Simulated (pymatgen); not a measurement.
# Replacing Fe by Mg in RbFe₂S₃: what the powder lines tell

RbFe₂S₃, orthorhombic, space group Cmcm (No. 63), with a = 9.220 Å, b = 11.243 Å and c = 5.445 Å. Kinematic patterns for X-rays of 0.6887 Å, with 10 %, 20 % and 30 % of the Fe atoms replaced at random by Mg. Each pattern is scaled to its strongest line.

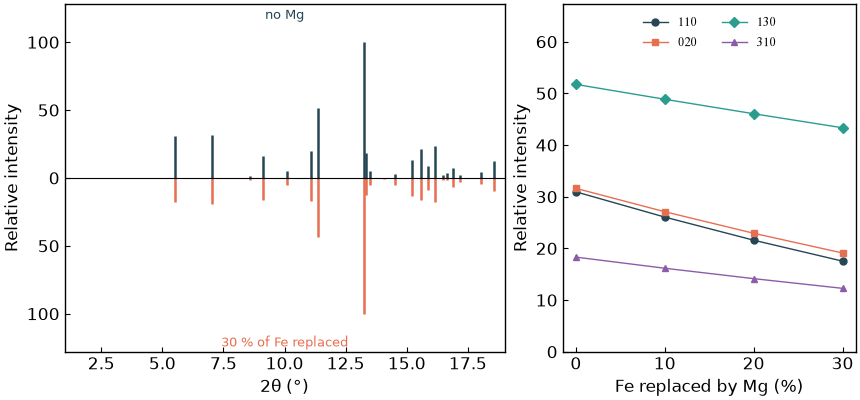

(110) at 5.54° changes most, from 31 % of the strongest line to 18 %. Mg has 12 electrons, Fe 26, so the site scatters X-rays less strongly, and lines in which it adds to or cancels the other atoms grow or fade. The cell was kept fixed, so the lines stay where they are; in a real solid solution the lattice constants would change too and shift them.

Unless a measurement is named, the values are calculated.

Run times and hardware (pymatgen, X-ray powder pattern, RbFe2S3): 4 runs, 1.4 to 1.5 s each, on 1 thread of Arm Neoverse V1, shared host.
